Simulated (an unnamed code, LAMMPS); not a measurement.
# Settings and their price: Mg2+ FSI- in sulfolane at 400 K (188 atoms)

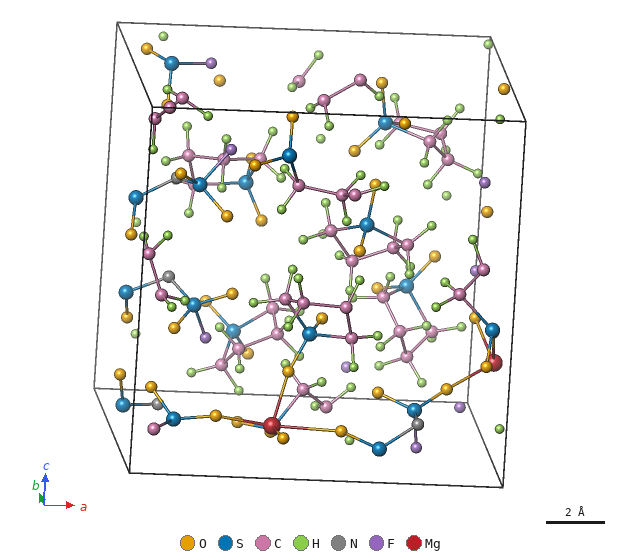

The cell (oxygen orange, sulfur blue, carbon pink, hydrogen green, nitrogen grey, fluorine purple, magnesium red). Bonds to atoms that aren't drawn are left out. Some periodic images of atoms are drawn too.

Density of this cell: 1.48 g/cm³. The cell holds 188 atoms: 36 O, 18 S, 40 C, 80 H, 4 N, 8 F and 2 Mg. Its edges and angles: a = 13.016 Å, b = 13.016 Å, c = 13.016 Å, α = 90.0°, β = 90.0°, γ = 90.0°. 10 sulfolane, 2 Mg2+, 4 FSI- placed at random, at 1.48 g/cm³; overlaps pushed apart, then 10 ps at 550 K with divalent ions of Li, Roberts, Chakravorty and Merz (J. Chem. Theory Comput. 9, 2733 (2013)); MMFF94 bonds, angles, torsions, charges and radii (Halgren, J. Comput. Chem. 17, 490 (1996)) in harmonic and 12-6 forms; charges of ions scaled by 0.8. Snapshot after 30 ps at 400 K and fixed volume.

Geometry: as built.

Reference run: Kohn-Sham DFT, PBE+D4, PAW (set soft_2), plane waves (unnamed code), cutoff 420 eV, Γ point, fixed occupations.

| Item | Value |
| --- | --- |
| r.m.s. force component | 1.095 eV/Å |
| pressure | 3.46 GPa |
| gap (highest filled to lowest empty level) | 4.27 eV |
| SCF cycles | 11 |
| time | 42 s on 4 threads of Intel Xeon Platinum 8488C (Sapphire Rapids), shared host |

Q: Estimate how much each variant changes the results, and its time and memory.
- spin polarised
- charge +1 (smearing 0.025 eV, spin polarised)
- k-mesh 2×2×2
- cutoff 350 eV
- dispersion D3(BJ)
- support functions low
- basis.xc_grid = 4, hamiltonian.xc = "revpbe", scf.mixing.algorithm = "broyden" and scf.mixing.beta = 0.5

Each row is set against the plane-wave reference (Kohn-Sham DFT, PBE+D4, PAW (set soft_2), plane waves; r.m.s. force component 1.09 eV/Å). Energies are set beside the reference only for runs with its functional, potentials and electron count. The program adds a Pulay correction for the finite basis to its stress, so pressure follows the cutoff otherwise than in a code without one. Times are for 4 threads of Intel Xeon Platinum 8488C (Sapphire Rapids), shared host. The reference's time includes grids, which some other runs skip.

| run | Δ force, r.m.s. (meV/Å) | share of r.m.s. force (%) | Δ energy (meV/atom) | Δ pressure (GPa) | Δ gap (eV) | cycles | time | host memory (GiB) |
| --- | --- | --- | --- | --- | --- | --- | --- | --- |
| reference | - | - | - | - | - | 11 | 42 s | 3.4 |
| spin polarised § | 0.01 | 9.0e-4 | 0 | 0 | 1.0e-4 | 13 | 46 s | 3.7 |
| charge +1 (smearing 0.025 eV, spin polarised) | 92.3 | 8.44 | - | - | - | 54 | 3 min | 5.5 |
| k-mesh 2×2×2 | 0.571 | 0.0522 | 0.0082 | -8.0e-4 | -5.0e-4 | 11 | 6.6 min | 7.0 |
| cutoff 350 eV | 21.9 | 2.01 | 33.0 | 0.0201 | -6.0e-4 | 11 | 38 s | 2.7 |
| dispersion D3(BJ) | 4.21 | 0.384 | - | -0.0154 | 0 | 11 | 44 s | 3.4 |
| support functions low | 5.00 | 0.457 | -4.28 | -0.0169 | -6.0e-4 | 15 | 3.2 min | 4.2 |
| basis.xc_grid = 4, hamiltonian.xc = "revpbe", scf.mixing.algorithm = "broyden" and scf.mixing.beta = 0.5 | 61.0 | 5.57 | - | 0.270 | 0.0279 | 11 | 49 s | 4.6 |

§ No starting moments were typed, so this run doesn't test for magnetism.

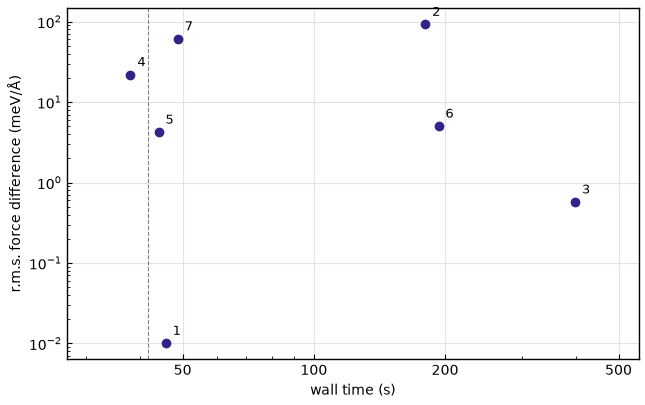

Force difference from the reference against wall time; the dashed line marks the reference's time. Points: 1 spin polarised; 2 charge +1 (smearing 0.025 eV, spin polarised); 3 k-mesh 2×2×2; 4 cutoff 350 eV; 5 dispersion D3(BJ); 6 support functions low; 7 basis.xc_grid = 4, hamiltonian.xc = "revpbe", scf.mixing.algorithm = "broyden" and scf.mixing.beta = 0.5.

The change to dispersion D3(BJ) moves the forces by 4.2 meV/Å r.m.s. (0.38 %). Left aside, for changing more than the model or being in doubt: spin polarised (0.01 meV/Å) and basis.xc_grid = 4, hamiltonian.xc = "revpbe", scf.mixing.algorithm = "broyden" and scf.mixing.beta = 0.5 (61 meV/Å). Among numerical settings the force difference runs from 0.57 meV/Å (k-mesh 2×2×2) to 22 meV/Å (cutoff 350 eV). At 188 atoms the run with support functions low takes roughly 4.6 times the time of plane waves (whose run also made extra analyses, so the like-for-like ratio is larger), in 15 SCF cycles against 11. Differences between support functions and plane waves include what basis error the plane-wave run still has. 

[Hosts, paths, dates, database ids (printed as entryN), source tags and the programs' standing remarks are cut or masked in the printed files.]

[The MMFF94 radii named for the starting cell were scaled by 0.96; in molecules described by MMFF94, hydrogen bound to N, O or S took a small fixed 12-6 site in their place.]
